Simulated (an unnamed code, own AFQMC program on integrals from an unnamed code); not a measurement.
# F− (triplet): quantum Monte Carlo beside coupled cluster, aug-cc-pVTZ, part 2 of 2

unnamed code, Gaussian basis, and an in-house AFQMC program on its integrals; all values are calculated; aug-cc-pVTZ, frozen cores. Earlier steps stand in the parts before.

### Step 10. CCSD(T) on UHF

in.yaml reads:

```yaml
crystal:
  periodic: [false, false, false]
  atoms:
    - {symbol: F, position_ang: [0.000000, 0.000000, 0.000000]}
basis:
  gaussian: {orbitals: "def2-TZVPPD.json"}
total_charge: -1
magnetization: {spin_polarized: true, initial_magnetization: 2}
correlation: {method: ccsd_t, electrons: outside_noble_gas}
```

On the command line:

```console
$ dft run in.yaml --threads 1 --pin off --events-out ev --progress --plain --max-ram 24576MiB --backend cuda --devices 0, --max-vram 18GiB
```

Log, cut to the lines that bear on the results:

```text
Functional definition: HF
  name "HF"
  cite "Fock, Z. Phys. 61, 126 (1930) doi:10.1007/BF01340294"
  parent pbe
[...]
257 factors; integrals over basis functions are off by at most 1.5e-4 eV
[...]
mean field -2701.14246777 eV, -99.2651547903 hartree, gradient 1.8e-6 eV, S^2 2.004117; 18 other end points of the search recorded, 0 dependent functions left out
determinant -2701.14246777 eV, -99.2651547903 hartree, with singles and doubles -2706.96301523 eV, -99.4790559641 hartree
determinant -2700.93991338 eV, -99.2577110540 hartree, with singles and doubles -2706.75216559 eV, -99.4713073829 hartree
determinant -2700.54556131 eV, -99.2432188827 hartree, with singles and doubles -2706.57378235 eV, -99.4647519197 hartree
determinant -2701.14246777 eV, -99.2651547903 hartree, with singles and doubles -2706.99789870 eV, -99.4803379082 hartree
determinant -2700.93991338 eV, -99.2577110540 hartree, with singles and doubles -2706.78218360 eV, -99.4724105244 hartree
determinant -2700.54556131 eV, -99.2432188827 hartree, with singles and doubles -2706.61167411 eV, -99.4661444162 hartree
1 core orbitals not correlated: weight in the atoms' cores, before any rotation towards them, 1.000 or more for the frozen orbitals, at most 0.000 for the correlated occupied ones
reference -2701.14246777 eV, -99.2651547903 hartree; 5, 3 occupied and 34, 36 virtual orbitals, 257 factors
second order -5.50395796 eV of doubles, -0.00000000 eV of singles
cycle   1  -5.85543148 eV  change   -5.4e-7 eV  update   2.8e-6
perturbative correction -0.12036608 eV, -0.0044233717 hartree
Total energy: -2707.11826532 eV, -99.4847612999 hartree
```

Wall time 10 s (1 × NVIDIA H100 80GB HBM3 with 1 thread of AMD EPYC 7R13 (Zen 3), shared host).

From the report: ⟨S²⟩ of the determinant 2.004 (pure triplet: 2.00); correlation -5.9758 eV; T1 0.008; largest double amplitude 0.04.

### Step 11. CCSD(T) on UHF

Edit in.yaml of step 10 so:

```diff
@@ -5,3 +5,3 @@
 basis:
-  gaussian: {orbitals: "def2-TZVPPD.json"}
+  gaussian: {orbitals: "def2-QZVPPD.json"}
 total_charge: -1
```

The command is unchanged.

Log, cut to the lines that bear on the results:

```text
Functional definition: HF
  name "HF"
  cite "Fock, Z. Phys. 61, 126 (1930) doi:10.1007/BF01340294"
  parent pbe
[...]
391 factors; integrals over basis functions are off by at most 2.0e-4 eV
[...]
mean field -2702.23491245 eV, -99.3053013918 hartree, gradient 2.1e-6 eV, S^2 2.004214; 14 other end points of the search recorded, 0 dependent functions left out
determinant -2702.23491245 eV, -99.3053013918 hartree, with singles and doubles -2708.60017970 eV, -99.5392206487 hartree
determinant -2702.10116706 eV, -99.3003863395 hartree, with singles and doubles -2708.47444789 eV, -99.5346000900 hartree
determinant -2700.74016315 eV, -99.2503703683 hartree, with singles and doubles -2707.37049279 eV, -99.4940304882 hartree
determinant -2702.23491245 eV, -99.3053013918 hartree, with singles and doubles -2708.58504930 eV, -99.5386646170 hartree
determinant -2702.10116706 eV, -99.3003863395 hartree, with singles and doubles -2708.44454286 eV, -99.5335011003 hartree
1 core orbitals not correlated: weight in the atoms' cores, before any rotation towards them, 1.000 or more for the frozen orbitals, at most 0.000 for the correlated occupied ones
reference -2702.23491245 eV, -99.3053013918 hartree; 5, 3 occupied and 60, 62 virtual orbitals, 391 factors
second order -6.05296066 eV of doubles, -0.00000000 eV of singles
cycle   1  -6.35013585 eV  change    1.0e-6 eV  update   5.4e-6
perturbative correction -0.13855231 eV, -0.0050917035 hartree
Total energy: -2708.72360061 eV, -99.5437562836 hartree
```

Run time: 15 s. Hardware: 1 × NVIDIA H100 80GB HBM3 with 1 thread of AMD EPYC 7R13 (Zen 3), shared host.

From the report: ⟨S²⟩ of the determinant 2.004 (pure triplet: 2.00); correlation -6.4887 eV; T1 0.008; largest double amplitude 0.02.

### Step 12. Phaseless AFQMC, CISD trial on UHF

It reads the integrals that the CCSD(T) run on this determinant wrote.

On the command line:

```console
$ afqmc ham --method phaseless --trial cisd --walkers 4000 --populations 20 --least-time 60 --time-step 0.005 --steps-per-block 50 --equilibration-blocks 28 --max-blocks 4000 --target-error 0.00017 --factor-cut 1e-05 --start spin_pure --seed 6587 --release-times 0.24,0.51,0.99,1.62,2.4 --release-step 0.03 --release-every 3 --taylor-order 6
```

Log:

```text
orbitals 45  electrons 5 3  factors 287 of 288
reference energy -99.21430935 Eh
CCSD correlation -0.23073738 Eh in 10 cycles, weight of the determinant in the CISD state 0.9542
energy of the start -99.444986 Eh
 block  time / (1/Eh)  mean weight  energy / Eh
     1     0.250  0.9998  -99.446564
     2     0.500  1.0002  -99.448740
     3     0.750  1.0000  -99.449719
     4     1.000  0.9997  -99.449828
     5     1.250  0.9995  -99.450733
     6     1.500  0.9998  -99.450595
     7     1.750  1.0001  -99.450400
     8     2.000  0.9997  -99.450561
     9     2.250  0.9996  -99.450271
    10     2.500  0.9999  -99.450415
    11     2.750  0.9996  -99.450912
    12     3.000  1.0003  -99.451171
    13     3.250  1.0002  -99.451759
    14     3.500  0.9998  -99.450783
    15     3.750  1.0001  -99.451015
    16     4.000  1.0003  -99.451417
    17     4.250  0.9999  -99.451637
    18     4.500  1.0001  -99.451228
    19     4.750  1.0001  -99.450889
    20     5.000  1.0001  -99.451332
    21     5.250  0.9999  -99.450902
    22     5.500  0.9998  -99.450827
    23     5.750  0.9994  -99.450945
    24     6.000  0.9995  -99.451245
    25     6.250  1.0003  -99.450876
    26     6.500  1.0002  -99.451367
    27     6.750  1.0000  -99.450909
    28     7.000  0.9993  -99.450941
    29     7.250  1.0003  -99.450618
    30     7.500  0.9991  -99.450723
    31     7.750  1.0002  -99.451329
    32     8.000  0.9995  -99.450649
    33     8.250  0.9999  -99.450642
    34     8.500  1.0000  -99.450759
    35     8.750  0.9998  -99.451478
    36     9.000  0.9995  -99.450715
    37     9.250  1.0003  -99.451452
    38     9.500  1.0004  -99.450672
    39     9.750  1.0001  -99.450945
    40    10.000  1.0001  -99.450582
    41    10.250  1.0000  -99.450761
    42    10.500  1.0001  -99.451163
    43    10.750  1.0000  -99.451022
    44    11.000  1.0007  -99.450887
    45    11.250  1.0000  -99.451113
    46    11.500  0.9998  -99.450392
    47    11.750  0.9999  -99.450616
    48    12.000  0.9996  -99.451160
    49    12.250  0.9997  -99.450240
    50    12.500  0.9996  -99.450300
    51    12.750  0.9998  -99.450819
    52    13.000  0.9999  -99.451571
    53    13.250  0.9997  -99.451020
    54    13.500  1.0002  -99.450370
    55    13.750  1.0003  -99.450446
    56    14.000  1.0001  -99.450373
    57    14.250  0.9996  -99.450360
    58    14.500  0.9999  -99.450143
    59    14.750  0.9995  -99.451434
    60    15.000  0.9993  -99.450929
    61    15.250  1.0000  -99.450641
    62    15.500  0.9996  -99.450479
    63    15.750  0.9996  -99.450020
    64    16.000  1.0006  -99.450233
    65    16.250  0.9994  -99.450097
    66    16.500  0.9996  -99.450392
    67    16.750  1.0006  -99.450395
    68    17.000  1.0000  -99.450406
    69    17.250  0.9999  -99.450581
    70    17.500  1.0001  -99.451242
    71    17.750  0.9999  -99.450734
    72    18.000  0.9994  -99.450603
    73    18.250  1.0005  -99.450057
    74    18.500  0.9998  -99.450686
    75    18.750  1.0000  -99.451218
    76    19.000  1.0002  -99.450272
    77    19.250  1.0004  -99.450687
    78    19.500  1.0000  -99.451141
error from the spread of 20 populations
released: time / (1/Eh)  energy / Eh  error  mean overlap
  0.24  -99.450963  0.000144  0.9923
  0.51  -99.450860  0.000054  0.9920
  0.99  -99.451016  0.000070  0.9842
  1.62  -99.451353  0.000058  0.9620
  2.40  -99.452451  0.001114  0.9414
energy -99.450711 +/- 0.000070 Eh
```

Energy -2706.1917 ± 0.0019 eV. Caveats: constraint bias not in the error.

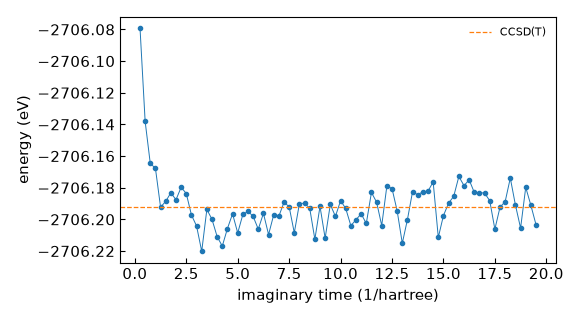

Block energies along the walk.

### Step 13. Phaseless AFQMC, single-determinant trial on UHF

It reads the integrals that the CCSD(T) run on this determinant wrote.

On the command line:

```console
$ afqmc ham --method phaseless --trial hf --walkers 4000 --populations 20 --least-time 40 --time-step 0.005 --steps-per-block 20 --equilibration-blocks 112 --max-blocks 4000 --target-error 0.0008500000000000001 --factor-cut 1e-05 --start spin_pure --seed 882 --taylor-order 6
```

Log:

```text
orbitals 45  electrons 5 3  factors 287 of 288
reference energy -99.21430935 Eh
CCSD correlation -0.23073738 Eh in 10 cycles, weight of the determinant in the CISD state 0.9542
energy of the start -99.214386 Eh
 block  time / (1/Eh)  mean weight  energy / Eh
     1     0.100  1.0023  -99.330088
     2     0.200  1.0017  -99.375585
     3     0.300  1.0020  -99.399642
     4     0.400  1.0016  -99.415385
     5     0.500  1.0012  -99.425802
     6     0.600  1.0007  -99.430497
     7     0.700  1.0003  -99.439308
     8     0.800  1.0006  -99.440071
     9     0.900  1.0007  -99.438293
    10     1.000  1.0001  -99.440917
    13     1.300  1.0003  -99.444503
    17     1.700  1.0002  -99.449358
    21     2.100  1.0005  -99.449786
    25     2.500  0.9994  -99.451566
    29     2.900  0.9998  -99.450021
    33     3.300  1.0002  -99.450548
    37     3.700  1.0002  -99.453848
    41     4.100  1.0002  -99.449910
    45     4.500  0.9999  -99.447468
    49     4.900  1.0002  -99.453129
    53     5.300  0.9996  -99.454910
    57     5.700  1.0007  -99.451958
    61     6.100  0.9997  -99.449550
    65     6.500  0.9997  -99.452022
    69     6.900  1.0002  -99.442832
    73     7.300  0.9996  -99.448319
    77     7.700  0.9999  -99.453616
    81     8.100  1.0001  -99.455454
    85     8.500  1.0001  -99.441280
    89     8.900  1.0005  -99.447426
    93     9.300  1.0003  -99.447768
    97     9.700  0.9999  -99.456966
   101    10.100  1.0004  -99.452020
   105    10.500  0.9998  -99.450500
   109    10.900  0.9997  -99.445354
   113    11.300  1.0000  -99.449877
   117    11.700  0.9993  -99.446127
   121    12.100  1.0003  -99.452344
   125    12.500  0.9995  -99.447321
   129    12.900  0.9992  -99.451000
   133    13.300  1.0003  -99.447274
   137    13.700  0.9998  -99.452460
   141    14.100  0.9996  -99.447217
   145    14.500  1.0000  -99.453505
   149    14.900  1.0004  -99.449272
   153    15.300  1.0009  -99.446279
   157    15.700  0.9999  -99.448476
   161    16.100  1.0005  -99.447366
   165    16.500  1.0006  -99.451101
   169    16.900  1.0007  -99.447575
   173    17.300  0.9992  -99.447440
   177    17.700  0.9997  -99.448738
   181    18.100  1.0001  -99.443645
   185    18.500  1.0003  -99.450201
   189    18.900  1.0001  -99.446817
error from the spread of 20 populations
energy -99.448198 +/- 0.000722 Eh
```

Energy -2706.1233 ± 0.0196 eV. Caveats: constraint bias not in the error.

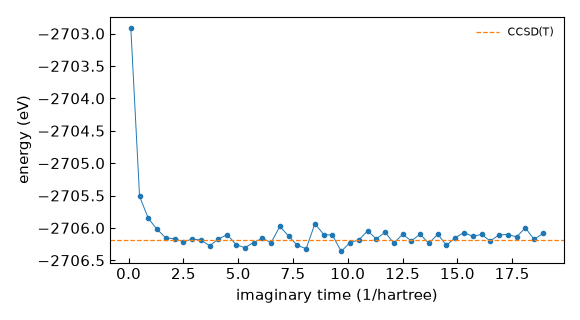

Block energies along the walk.

### Step 14. Free-projection AFQMC, CISD trial on UHF

It reads the integrals that the CCSD(T) run on this determinant wrote.

On the command line:

```console
$ afqmc ham --method free --trial cisd --walkers 4000 --time-step 0.03 --max-blocks 4000 --target-error 0.00034 --factor-cut 1e-05 --seed 8589 --times 0,0.3,0.6,1.2,1.8,2.4,3.6,4.8,6 --taylor-order 8
```

Log:

```text
orbitals 45  electrons 5 3  factors 287 of 288
reference energy -99.21430935 Eh
CCSD correlation -0.23073738 Eh in 10 cycles, weight of the determinant in the CISD state 0.9542
repeat  energy at the last time / Eh  error
    10  -99.451313  0.000208
    20  -99.451447  0.000221
time / (1/Eh)  energy / Eh  error  mean overlap
  0.00  -99.445052  0.000013  1.0481
  0.30  -99.450151  0.000037  1.0421
  0.60  -99.450746  0.000033  1.0396
  1.20  -99.451055  0.000051  1.0341
  1.80  -99.451065  0.000040  1.0268
  2.40  -99.451036  0.000057  1.0226
  3.60  -99.451097  0.000086  1.0143
  4.80  -99.451218  0.000148  1.0046
  6.00  -99.451412  0.000176  0.9776
energy -99.451412 +/- 0.000176 Eh
```

Energy -2706.2108 ± 0.0048 eV. Caveats: remainder of the start not in the error.

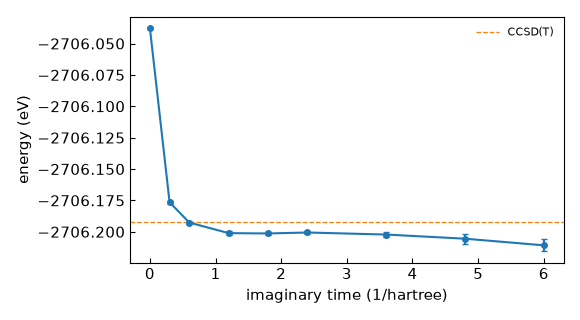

Energy against projection time, with error bars.

### Step 15. All levels side by side

On the UHF determinant, counted from CCSDT(Q) (a yardstick, not exact):

| level | energy (eV) | from CCSDT(Q) (kJ/mol) | statistical error (kJ/mol) |
| --- | --- | --- | --- |
| HF | -2699.7589 | +621.8 |  |
| MP2 | -2705.7122 | +47.4 |  |
| CCSD | -2706.0376 | +16.0 |  |
| CCSD(T) | -2706.1920 | +1.1 |  |
| CCSDT(Q) | -2706.2035 | 0.0 |  |
| Phaseless AFQMC, CISD trial, step 0.005, 4000 walkers | -2706.1917 | +1.1 | 0.2 |
| Phaseless AFQMC, single-determinant trial, step 0.005, 4000 walkers | -2706.1233 | +7.7 | 1.9 |
| Free-projection AFQMC, CISD trial, step 0.03, 4000 walkers | -2706.2108 | -0.7 | 0.5 |

The functionals' totals stand on their own zeros and serve differences with other points: PBE -2707.773 eV; r2SCAN -2709.185 eV; PBE0 -2707.810 eV; B3LYP -2710.406 eV; wB97M-V -2709.354 eV; B2PLYP -2708.757 eV.

### Step 16. What came out

The summary covers parts 1 to 2.

| quantity | value |
| --- | --- |
| CCSD(T) on UHF from CCSDT(Q) | +1.1 kJ/mol |
| Phaseless AFQMC, CISD trial on UHF from CCSDT(Q) | +1.1 ± 0.2 kJ/mol |
| Phaseless AFQMC, single-determinant trial on UHF from CCSDT(Q) | +7.7 ± 1.9 kJ/mol |
| Free-projection AFQMC, CISD trial on UHF from CCSDT(Q) | -0.7 ± 0.5 kJ/mol |

**Reading.** On UHF the phaseless walk with the CISD trial lies +1.1 kJ/mol from CCSDT(Q), 6 times its error bar. A single-determinant trial moves the result by +6.6 kJ/mol. Free projection has no constraint; at the last time it gives -0.7 ± 0.5 kJ/mol, and from a start that isn't spin pure other spins can mix in. Error bars are statistical and leave out the constraint, the time step and what remains of the start.

The anion's highest level is positive in at least one run, so there the basis alone may hold the extra electron.
